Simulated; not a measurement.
**CH₃AlFN: a few dozen steps of dynamics**

Aim: follow CH₃AlFN for 30 steps with a Langevin thermostat (1500 K) and see how far bonds stretch and how energy moves between motion and potential.

Program: an electronic-structure code, Gaussian basis. Level of theory: revPBE/6-31G*. These are calculated values, not measurements.

### 1 Structure used throughout

An earlier PBE0-D4/def2-TZVP relaxation fixed the geometry.

7 atoms, charge 0, spin multiplicity 1.

Atoms are counted from 1 here; the program's logs count them from 0.

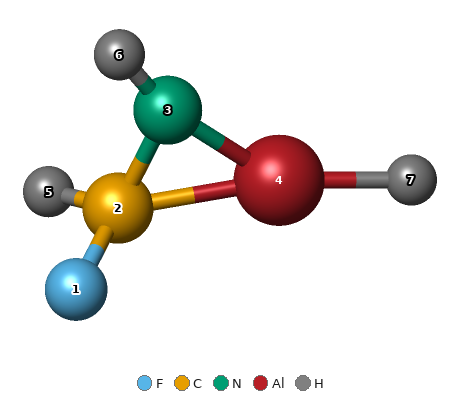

The geometry (fluorine blue, carbon amber, nitrogen teal, aluminium red, hydrogen grey); atoms are numbered from 1 in the order of the file.

### 2 Dynamics

File in.yaml:

```yaml
crystal:
  periodic: [false, false, false]
  atoms:
    - {symbol: F, position_ang: [-1.877673, -0.268879, 0.141034]}
    - {symbol: C, position_ang: [-0.671372, 0.227613, -0.366647]}
    - {symbol: N, position_ang: [0.328000, 0.452047, 0.651860]}
    - {symbol: Al, position_ang: [0.922144, -0.850009, -0.332096]}
    - {symbol: H, position_ang: [-0.942093, 1.084002, -0.986750]}
    - {symbol: H, position_ang: [0.215183, 1.176186, 1.345502]}
    - {symbol: H, position_ang: [2.087110, -1.888961, -0.498603]}
basis:
  gaussian: {orbitals: "6-31G*"}
hamiltonian: {xc: {name: revPBE}}
md: {timestep: 0.5 fs, n_steps: 30, ensemble: nvt_langevin, temperature: 1500, initial_velocities: maxwell_boltzmann, friction: 0.01, seed: 77}
```

The run is started by

```
dft run in.yaml --threads 2 --pin off --events-out ev --progress --plain --max-ram 4352MiB
```

The program printed, cut to the lines that bear on the results:

```text
Functional definition: revPBE
  name "revPBE"
  cite "Zhang & Yang, Phys. Rev. Lett. 80, 890 (1998) doi:10.1103/PhysRevLett.80.890"
  cite "Perdew, Burke & Ernzerhof, Phys. Rev. Lett. 77, 3865 (1996) doi:10.1103/PhysRevLett.77.3865"
[...]
807 factors; their error is unknown
[...]
mean field -11884.47179101 eV, -436.7462827352 hartree, gradient 1.4e-5 eV, S^2 0.000000; 0 other end points of the search recorded, 0 dependent functions left out
[...]
reference -11884.47183884 eV, -436.7462844929 hartree; 19, 19 occupied and 51, 51 virtual orbitals, 807 factors
md step     0: t =     0.00 fs  T =  1285.7 K  F+E_penalty+E_count = -11884.47179101 eV  E_kin = 1.163340 eV  (28 SCF iters)
[...]
md step     7: t =     3.50 fs  T =  1101.6 K  F+E_penalty+E_count = -11884.18293291 eV  E_kin = 0.996706 eV  (30 SCF iters)
[...]
md step    14: t =     7.00 fs  T =  1105.4 K  F+E_penalty+E_count = -11884.13800282 eV  E_kin = 1.000167 eV  (31 SCF iters)
[...]
md step    21: t =    10.50 fs  T =  1114.1 K  F+E_penalty+E_count = -11884.13492719 eV  E_kin = 1.008096 eV  (32 SCF iters)
[...]
md step    28: t =    14.00 fs  T =   931.3 K  F+E_penalty+E_count = -11884.05361176 eV  E_kin = 0.842676 eV  (32 SCF iters)
[...]
md step    29: t =    14.50 fs  T =   816.6 K  F+E_penalty+E_count = -11884.03368565 eV  E_kin = 0.738885 eV  (32 SCF iters)
[...]
md step    30: t =    15.00 fs  T =   860.7 K  F+E_penalty+E_count = -11884.01357073 eV  E_kin = 0.778781 eV  (52 SCF iters)
Total energy: -11884.01361709 eV, -436.7294451543 hartree
Atom 0 at    -2.036233    -0.061185     0.098972 Å, force     0.042331    -0.572620     0.083681 eV/Å
Atom 1 at    -0.779859     0.318909    -0.358758 Å, force     1.348357     0.350057     0.720459 eV/Å
Atom 2 at     0.294729     0.329192     0.660729 Å, force     0.598655    -0.763946     0.545191 eV/Å
Atom 3 at     1.065670    -0.932697    -0.386985 Å, force    -1.134220     1.021574    -0.154489 eV/Å
Atom 4 at    -0.974861     1.324218    -0.808789 Å, force     0.374136    -0.451641    -0.290343 eV/Å
Atom 5 at     0.285113     0.741725     1.629063 Å, force    -0.538905     0.074962    -0.999527 eV/Å
Atom 6 at     2.452160    -1.850874    -0.464209 Å, force    -0.690355     0.341614     0.095029 eV/Å
Dipole moment:     0.347912    -0.033293     0.110620 e Å
```

It took 37 s on 2 threads of Intel Xeon Platinum 8259CL at 2.50GHz, shared host.

### 3 Frames and traces

One row in 2; energies are counted from the first frame:

| time (fs) | T (K) | potential (meV) | C2–Al4 (Å) |
| --- | --- | --- | --- |
| 0.0 | 1286 | 0.0 | 1.924 |
| 1.0 | 1216 | 75.4 | 1.942 |
| 2.0 | 1162 | 163.5 | 1.961 |
| 3.0 | 1093 | 242.4 | 1.980 |
| 4.0 | 1007 | 328.2 | 2.002 |
| 5.0 | 1177 | 372.3 | 2.024 |
| 6.0 | 1106 | 370.5 | 2.047 |
| 7.0 | 1105 | 333.8 | 2.070 |
| 8.0 | 1162 | 306.4 | 2.093 |
| 9.0 | 1117 | 306.0 | 2.116 |
| 10.0 | 1076 | 327.4 | 2.137 |
| 11.0 | 1083 | 341.6 | 2.158 |
| 12.0 | 1097 | 349.1 | 2.179 |
| 13.0 | 1001 | 377.5 | 2.199 |
| 14.0 | 931 | 418.2 | 2.217 |
| 15.0 | 861 | 458.2 | 2.230 |

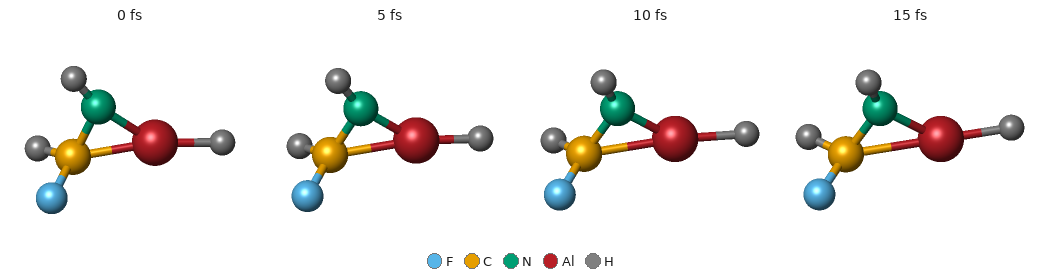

Four frames; sticks are those of the first frame.

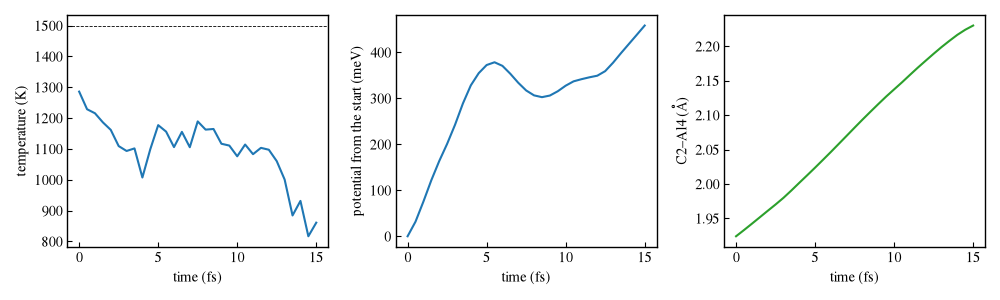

Temperature (the set value dashed), potential energy and the bond that swings most.

Positions (Å) and forces (eV/Å) at 15.0 fs:

```xyz
7

F    -2.036   -0.061    0.099    0.042   -0.573    0.084
C    -0.780    0.319   -0.359    1.348    0.350    0.720
N     0.295    0.329    0.661    0.599   -0.764    0.545
Al    1.066   -0.933   -0.387   -1.134    1.022   -0.154
H    -0.975    1.324   -0.809    0.374   -0.452   -0.290
H     0.285    0.742    1.629   -0.539    0.075   -1.000
H     2.452   -1.851   -0.464   -0.690    0.342    0.095
```

### 4 What came out

| quantity | value |
| --- | --- |
| length | 30 steps of 0.5 fs |
| temperature, first and last frame | 1286, 861 K |
| temperature, second half | mean 1048 K, from 817 to 1189 K |
| swing of the potential | 458 meV |
| range of C2–Al4 | 1.924 to 2.230 Å |

The temperature starts at 1286 K and ranges from 817 to 1286 K; in so small a system it swings widely. The first value differs from the one set because the log counts other degrees of freedom than the draw of velocities did. C2–Al4 swings most, by 0.31 Å; no bond breaks. A run of 15 fs gives no averages.
